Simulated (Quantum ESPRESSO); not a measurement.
# How the atoms sit in Sr₂SnO₄

Sr₂SnO₄, tetragonal, space group I4/mmm (No. 139), a = 4.055 Å and c = 12.509 Å. The picture shows the structure after relaxing cell and atoms with PBEsol in Quantum ESPRESSO.

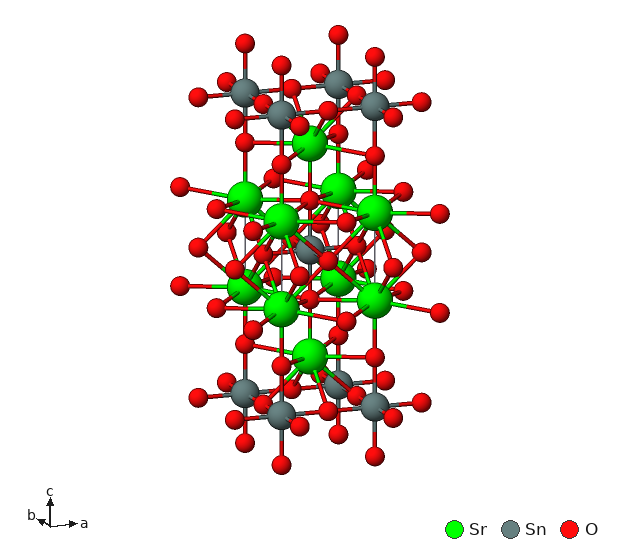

Atoms beyond the cell are drawn where they complete the neighbours of those inside.

## Read from the plot

1. How many O atoms surround each Sr, and how far away?
2. By how many O atoms is Sn surrounded, and in which shape?

## Answers

1. Nine O, one at 2.37 Å and eight at 2.73–2.88 Å.
2. Six O, at the corners of an octahedron, 2.03–2.06 Å away.

Cost of the run (Quantum ESPRESSO's pw.x, cell relaxation, PBEsol, Sr2SnO4, 7 atoms, k-mesh 6×6×6, cutoff 612.3 eV): 6.6 min of wall time on 4 MPI ranks of Arm Neoverse V1, shared host.

[This study's Quantum ESPRESSO runs used version 7.5.]
